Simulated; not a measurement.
**SiS (singlet): correlated methods under varied settings**

Aim: run SiS (singlet) at one geometry under a spread of methods and options, and see what each costs and gives.

Computed with an electronic-structure code, Gaussian basis. Level: the settings change from run to run.

11 further runs of the same task are left out: 5 that didn't finish, 6 set aside as unsound or not needed.

### 1 What is computed

The geometry is a PBE0/def2-TZVP stationary point (not a proven minimum).

2 atoms, charge 0, spin multiplicity 1.

Atoms are counted from 1 here; the program's logs count them from 0.

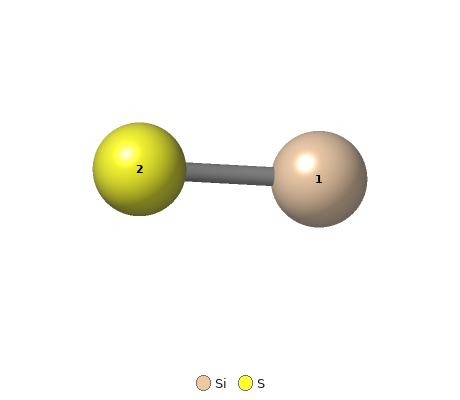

The geometry (silicon light orange, sulfur yellow); atoms are numbered from 1 in the order of the file.

### 2 BCCD on UHF/6-31G

in.yaml

```yaml
crystal:
  periodic: [false, false, false]
  atoms:
    - {symbol: Si, position_ang: [0.000000, 0.000000, 0.000000]}
    - {symbol: S, position_ang: [0.000000, 0.000000, 1.930000]}
basis:
  gaussian: {orbitals: 6-31G}
magnetization: {spin_polarized: true, initial_magnetization: 0}
hamiltonian: {pseudopotentials: {relativity: none}}
correlation: {method: bccd, electrons: valence}
accuracy: high
```

The run is started by

```console
$ dft run in.yaml --threads 1 --pin off --events-out ev --progress --plain --max-ram 2393MiB
```

Output (excerpt; [...] marks lines left out):

```text
Functional definition: HF
  name "HF"
  cite "Fock, Z. Phys. 61, 126 (1930) doi:10.1007/BF01340294"
  parent pbe
[...]
512 factors; integrals over basis functions are off by at most 3.2e-9 eV
[...]
mean field -18677.32132750 eV, -686.3788988425 hartree, gradient 2.8e-8 eV, S^2 0.000000; 4 other end points of the search recorded, 0 dependent functions left out
determinant -18677.32132750 eV, -686.3788988425 hartree, with singles and doubles -18680.41749289 eV, -686.4926808221 hartree
determinant -18674.18460996 eV, -686.2636265991 hartree, with singles and doubles -18676.18015302 eV, -686.3369614538 hartree
determinant -18674.03528241 eV, -686.2581389130 hartree, with singles and doubles -18676.75189912 eV, -686.3579727354 hartree
10 core orbitals not correlated: weight in the atoms' cores, before any rotation towards them, 1.000 or more for the frozen orbitals, at most 0.000 for the correlated occupied ones
reference -18677.32132750 eV, -686.3788988425 hartree; 5, 5 occupied and 11, 11 virtual orbitals, 512 factors
second order -2.87642178 eV of doubles, -0.00000000 eV of singles
cycle   1  -3.06223710 eV  change    3.4e-2 eV  update   3.4e-2
[...]
cycle  19  -3.05963082 eV  change  -4.1e-10 eV  update  5.6e-10
Total energy: -18680.38095832 eV, -686.4913382014 hartree
```

It took 5 s on 1 thread of AMD EPYC, shared host.

From the report: ⟨S²⟩ of the determinant 0.000 (pure singlet: 0.00); correlation -3.0596 eV; largest double amplitude 0.09.

### 3 BCCD(T) on RHF/def2-SVP

in.yaml

```yaml
crystal:
  periodic: [false, false, false]
  atoms:
    - {symbol: Si, position_ang: [0.000000, 0.000000, 0.000000]}
    - {symbol: S, position_ang: [0.000000, 0.000000, 1.930000]}
basis:
  gaussian: {orbitals: def2-SVP}
magnetization: {spin_polarized: false}
correlation: {method: bccd_t, electrons: all}
```

Same command.

Output (excerpt; [...] marks lines left out):

```text
Functional definition: HF
  name "HF"
  cite "Fock, Z. Phys. 61, 126 (1930) doi:10.1007/BF01340294"
  parent pbe
[...]
324 factors; integrals over basis functions are off by at most 1.1e-3 eV
[...]
mean field -18674.02936743 eV, -686.2579215414 hartree, gradient 1.6e-6 eV, S^2 0.000000; 0 other end points of the search recorded, 0 dependent functions left out
reference -18674.02936743 eV, -686.2579215414 hartree; 15, 15 occupied and 21, 21 virtual orbitals, 324 factors
second order -5.93554215 eV of doubles, -0.00000000 eV of singles
cycle   1  -6.18963370 eV  change   -2.5e-1 eV  update   9.9e-2
[...]
cycle   9  -6.45624220 eV  change   -5.3e-6 eV  update   1.1e-5
perturbative correction -0.34744082 eV, -0.0127682145 hartree
Total energy: -18680.83305045 eV, -686.5079522805 hartree
```

Run time: 2.5 s. Hardware: 1 thread of AMD EPYC, shared host.

From the report: correlation -6.8037 eV; largest double amplitude 0.08.

### 4 HF/STO-3G

Changes to in.yaml since step 3:

```diff
@@ -6,4 +6,5 @@
 basis:
-  gaussian: {orbitals: def2-SVP}
+  gaussian: {orbitals: STO-3G}
 magnetization: {spin_polarized: false}
-correlation: {method: bccd_t, electrons: all}
+hamiltonian: {xc: hf}
+output: {orbitals: {seedname: orbitals}}
```

The command is unchanged.

Output:

```text
Functional definition: HF
  name "HF"
  cite "Fock, Z. Phys. 61, 126 (1930) doi:10.1007/BF01340294"
  parent pbe
  exchange = exact_x
  correlation = 0
186 factors; integrals over basis functions are off by at most 1.1e-5 eV
mean field evaluation 1: about -18466.5154 eV, gradient 2.4e1 eV
mean field evaluation 2: about -18466.5228 eV, gradient 2.4e1 eV
mean field evaluation 4: about -18469.5118 eV, gradient 9.8e-1 eV
mean field evaluation 8: about -18469.5162 eV, gradient 2.5e-5 eV
mean field -18469.51619046 eV, -678.7422009118 hartree, gradient 2.5e-5 eV, S^2 0.000000; 0 other end points of the search recorded, 0 dependent functions left out
reference -18469.51619046 eV, -678.7422009118 hartree; 15, 15 occupied and 3, 3 virtual orbitals, 186 factors
Total energy: -18469.51619046 eV, -678.7422009118 hartree
```

Run time: 0.42 s. Hardware: 1 thread of AMD EPYC, shared host.

### 5 CASCI(4,7)/6-31G*

in.yaml

```yaml
crystal:
  periodic: [false, false, false]
  atoms:
    - {symbol: Si, position_ang: [0.000000, 0.000000, 0.000000]}
    - {symbol: S, position_ang: [0.000000, 0.000000, 1.930000]}
basis:
  gaussian: {orbitals: "6-31G*", fitting: {mean_field: def2-universal-jkfit}}
correlation: {active_space: {window: {electrons: 4, orbitals: 7}, fixed_orbitals: true}}
scf: {lower_state_search: full}
```

The command is unchanged.

Output:

```text
Functional definition: HF
  name "HF"
  cite "Fock, Z. Phys. 61, 126 (1930) doi:10.1007/BF01340294"
  parent pbe
  exchange = exact_x
  correlation = 0
256 factors; integrals over basis functions are off by at most 9.2e-2 eV
mean field evaluation 1: about -18677.7883 eV, gradient 1.7e1 eV
mean field evaluation 2: about -18678.4063 eV, gradient 1.3e1 eV
mean field evaluation 4: about -18679.0200 eV, gradient 2.1e-1 eV
mean field -18679.02026091 eV, -686.4413334939 hartree, gradient 1.7e-6 eV, S^2 0.000000; 0 other end points of the search recorded, 0 dependent functions left out
reference -18679.02026091 eV, -686.4413334939 hartree; 15, 15 occupied and 23, 23 virtual orbitals, 256 factors
state -18679.62107899 eV, -686.4634131509 hartree
WARN: the results are in doubt because the space or a class takes a part of the degenerate orbitals at 10.0984 eV
Total energy: -18679.62107899 eV, -686.4634131509 hartree
In doubt: the space or a class takes a part of the degenerate orbitals at 10.0984 eV
```

Run time: 0.52 s. Hardware: 1 thread of AMD EPYC, shared host.

From the report: 113 determinants; active occupations 1.96, 1.96, 0.04, 0.04, 0.00, 0.00, 0.00. Mind the lines of doubt at the end of the log.

### 6 BCCD on RHF/def2-SVPD

in.yaml

```yaml
crystal:
  periodic: [false, false, false]
  atoms:
    - {symbol: Si, position_ang: [0.000000, 0.000000, 0.000000]}
    - {symbol: S, position_ang: [0.000000, 0.000000, 1.930000]}
basis:
  gaussian: {orbitals: def2-SVPD}
magnetization: {spin_polarized: false}
correlation: {method: bccd, electrons: all}
```

Launched as before.

Output (excerpt; [...] marks lines left out):

```text
Functional definition: HF
  name "HF"
  cite "Fock, Z. Phys. 61, 126 (1930) doi:10.1007/BF01340294"
  parent pbe
[...]
475 factors; integrals over basis functions are off by at most 7.8e-4 eV
[...]
mean field -18674.24358808 eV, -686.2657940052 hartree, gradient 1.6e-6 eV, S^2 0.000000; 0 other end points of the search recorded, 0 dependent functions left out
reference -18674.24358808 eV, -686.2657940052 hartree; 15, 15 occupied and 36, 36 virtual orbitals, 475 factors
second order -6.31597574 eV of doubles, -0.00000000 eV of singles
cycle   1  -6.57097203 eV  change   -2.5e-1 eV  update   9.5e-2
[...]
cycle   9  -6.83773651 eV  change   -7.0e-6 eV  update   1.4e-5
Total energy: -18681.08132460 eV, -686.5170761873 hartree
```

It took 3.1 s on 1 thread of AMD EPYC, shared host.

From the report: correlation -6.8377 eV; largest double amplitude 0.07.

### 7 CCSD(T) on RHF/pcseg-2

Changes to in.yaml since step 6:

```diff
@@ -6,4 +6,4 @@
 basis:
-  gaussian: {orbitals: def2-SVPD}
+  gaussian: {orbitals: pcseg-2}
 magnetization: {spin_polarized: false}
-correlation: {method: bccd, electrons: all}
+correlation: {method: ccsd_t, electrons: outside_noble_gas}
```

Same command.

Output (excerpt; [...] marks lines left out):

```text
Functional definition: HF
  name "HF"
  cite "Fock, Z. Phys. 61, 126 (1930) doi:10.1007/BF01340294"
  parent pbe
[...]
441 factors; integrals over basis functions are off by at most 7.4e-4 eV
[...]
mean field -18680.35174233 eV, -686.4902645335 hartree, gradient 3.7e-6 eV, S^2 0.000000; 0 other end points of the search recorded, 0 dependent functions left out
10 core orbitals not correlated: weight in the atoms' cores, before any rotation towards them, 1.000 or more for the frozen orbitals, at most 0.000 for the correlated occupied ones
reference -18680.35174233 eV, -686.4902645335 hartree; 5, 5 occupied and 53, 53 virtual orbitals, 441 factors
second order -6.63808339 eV of doubles, -0.00000000 eV of singles
cycle   1  -6.92938793 eV  change   -2.9e-1 eV  update   9.6e-2
[...]
cycle  10  -7.24327506 eV  change    9.9e-7 eV  update   2.2e-6
perturbative correction -0.42729820 eV, -0.0157029194 hartree
Total energy: -18688.02231559 eV, -686.7721529015 hartree
```

Wall time 2.3 s (1 thread of AMD EPYC, shared host).

From the report: correlation -7.6706 eV; T1 0.024; largest double amplitude 0.07.

### 8 BCCD(T) on RHF/6-31G

Changes to in.yaml since step 7:

```diff
@@ -6,4 +6,4 @@
 basis:
-  gaussian: {orbitals: pcseg-2}
+  gaussian: {orbitals: 6-31G}
 magnetization: {spin_polarized: false}
-correlation: {method: ccsd_t, electrons: outside_noble_gas}
+correlation: {method: bccd_t, electrons: valence, diis_vectors: 4}
```

Same command.

Output (excerpt; [...] marks lines left out):

```text
Functional definition: HF
  name "HF"
  cite "Fock, Z. Phys. 61, 126 (1930) doi:10.1007/BF01340294"
  parent pbe
[...]
280 factors; integrals over basis functions are off by at most 1.1e-4 eV
[...]
mean field -18677.32118573 eV, -686.3788936326 hartree, gradient 1.3e-6 eV, S^2 0.000000; 0 other end points of the search recorded, 0 dependent functions left out
10 core orbitals not correlated: weight in the atoms' cores, before any rotation towards them, 1.000 or more for the frozen orbitals, at most 0.000 for the correlated occupied ones
reference -18677.32118573 eV, -686.3788936326 hartree; 5, 5 occupied and 11, 11 virtual orbitals, 280 factors
second order -2.87638611 eV of doubles, -0.00000000 eV of singles
cycle   1  -2.80792587 eV  change    6.8e-2 eV  update   1.2e-1
[...]
cycle   9  -3.05964958 eV  change    1.2e-5 eV  update   6.0e-6
perturbative correction -0.20649010 eV, -0.0075883712 hartree
Total energy: -18680.58732541 eV, -686.4989220519 hartree
```

Wall time 0.97 s (1 thread of AMD EPYC, shared host).

From the report: correlation -3.2661 eV; largest double amplitude 0.09.

### 9 CCSDT(Q)/B on UHF/6-31G

in.yaml

```yaml
crystal:
  periodic: [false, false, false]
  atoms:
    - {symbol: Si, position_ang: [0.000000, 0.000000, 0.000000]}
    - {symbol: S, position_ang: [0.000000, 0.000000, 1.930000]}
basis:
  gaussian: {orbitals: 6-31G}
magnetization: {spin_polarized: true, initial_magnetization: 0}
correlation: {method: ccsdt_q_b, electrons: valence}
accuracy: high
```

Launched as before.

Output (excerpt; [...] marks lines left out):

```text
Functional definition: HF
  name "HF"
  cite "Fock, Z. Phys. 61, 126 (1930) doi:10.1007/BF01340294"
  parent pbe
[...]
512 factors; integrals over basis functions are off by at most 3.2e-9 eV
[...]
mean field -18677.32132750 eV, -686.3788988425 hartree, gradient 2.8e-8 eV, S^2 0.000000; 4 other end points of the search recorded, 0 dependent functions left out
determinant -18677.32132750 eV, -686.3788988425 hartree, with singles and doubles -18680.41749289 eV, -686.4926808221 hartree
determinant -18674.18460996 eV, -686.2636265991 hartree, with singles and doubles -18676.18015302 eV, -686.3369614538 hartree
determinant -18674.03528241 eV, -686.2581389130 hartree, with singles and doubles -18676.75189912 eV, -686.3579727354 hartree
10 core orbitals not correlated: weight in the atoms' cores, before any rotation towards them, 1.000 or more for the frozen orbitals, at most 0.000 for the correlated occupied ones
reference -18677.32132750 eV, -686.3788988425 hartree; 5, 5 occupied and 11, 11 virtual orbitals, 512 factors
second order -2.87642178 eV of doubles, -0.00000000 eV of singles
cycle   1  -2.85597377 eV  change    2.0e-2 eV  update   1.4e-1
[...]
cycle  23  -3.28495947 eV  change   5.3e-11 eV  update   1.0e-9
perturbative correction 0.00375473 eV, 0.0001379838 hartree
Total energy: -18680.60253224 eV, -686.4994808926 hartree
```

Wall time 12 s (1 thread of AMD EPYC, shared host).

From the report: ⟨S²⟩ of the determinant 0.000 (pure singlet: 0.00); correlation -3.2812 eV; T1 0.027; largest double amplitude 0.10.

### 10 CCSD/cc-pVTZ-DK

in.yaml

```yaml
crystal:
  periodic: [false, false, false]
  atoms:
    - {symbol: Si, position_ang: [0.000000, 0.000000, 0.000000]}
    - {symbol: S, position_ang: [0.000000, 0.000000, 1.930000]}
basis:
  gaussian: {orbitals: cc-pVTZ-DK}
magnetization: {spin_polarized: false}
hamiltonian: {xc: {name: B3LYP}}
correlation: {method: ccsd, electrons: all}
output: {forces: true}
```

Launched as before.

Output (excerpt; [...] marks lines left out):

```text
Functional definition: B3LYP
  name "B3LYP"
  cite "Stephens, Devlin, Chabalowski & Frisch, J. Phys. Chem. 98, 11623 (1994) doi:10.1021/j100096a001"
  cite "Becke, Phys. Rev. A 38, 3098 (1988) doi:10.1103/PhysRevA.38.3098"
  cite "Lee, Yang & Parr, Phys. Rev. B 37, 785 (1988) doi:10.1103/PhysRevB.37.785"
  cite "Vosko, Wilk & Nusair, Can. J. Phys. 58, 1200 (1980) doi:10.1139/p80-159"
[...]
405 factors; integrals over basis functions are off by at most 1.1e-3 eV
[...]
mean field -18761.09561577 eV, -689.4575471522 hartree, gradient 9.8e-6 eV, S^2 0.000000; 0 other end points of the search recorded, 0 dependent functions left out
reference -18726.16186109 eV, -688.1737553467 hartree; 15, 15 occupied and 53, 53 virtual orbitals, 405 factors
second order -9.98699323 eV of doubles, -0.37292072 eV of singles
cycle   1  -10.11056255 eV  change    2.4e-1 eV  update   1.1e-1
[...]
cycle  10  -10.48164036 eV  change    1.1e-5 eV  update   3.4e-6
[...]
Total energy: -18736.64350145 eV, -688.5589485252 hartree
Relativity: scalar
Atom 0 at     0.000000     0.000000     0.000000 Å, force    -0.000000     0.000000    -0.113473 eV/Å
Atom 1 at     0.000000     0.000000     1.930000 Å, force    -0.000000    -0.000000     0.113473 eV/Å
Dipole moment:     0.000000    -0.000000    -0.372972 e Å
```

Wall time 18 s (1 thread of AMD EPYC, shared host).

From the report: correlation -10.4816 eV; T1 0.007; largest double amplitude 0.07. The orbitals are Kohn-Sham ones, so correlation energy and T1 don't compare with those on Hartree-Fock orbitals.

### 11 The runs in one table

 † marks a result that the program doubts.

| level | correlated | functions | energy (eV) | time |
| --- | --- | --- | --- | --- |
| BCCD on UHF/6-31G | valence | 26 | -18680.3810 | 5 s |
| BCCD(T) on RHF/def2-SVP | all | 36 | -18680.8331 | 2.5 s |
| HF/STO-3G |  | 18 | -18469.5162 | 0.42 s |
| CASCI(4,7)/6-31G* † |  | 38 | -18679.6211 | 0.52 s |
| BCCD on RHF/def2-SVPD | all | 51 | -18681.0813 | 3.1 s |
| CCSD(T) on RHF/pcseg-2 | outside noble gas | 68 | -18688.0223 | 2.3 s |
| BCCD(T) on RHF/6-31G | valence | 26 | -18680.5873 | 0.97 s |
| CCSDT(Q)/B on UHF/6-31G | valence | 26 | -18680.6025 | 12 s |
| CCSD/cc-pVTZ-DK (on B3LYP orbitals) | all | 68 | -18736.6435 | 18 s |

### 12 What came out

| quantity | value |
| --- | --- |
| runs | 9 |
| quickest | HF/STO-3G, 0.42 s |
| slowest | CCSD/cc-pVTZ-DK (on B3LYP orbitals), 18 s |

Total energies in different bases, with other cores or another treatment of relativity can't be set against each other. CCSD/cc-pVTZ-DK (on B3LYP orbitals) took 42 times as long as HF/STO-3G; the jobs differ in more than the method.
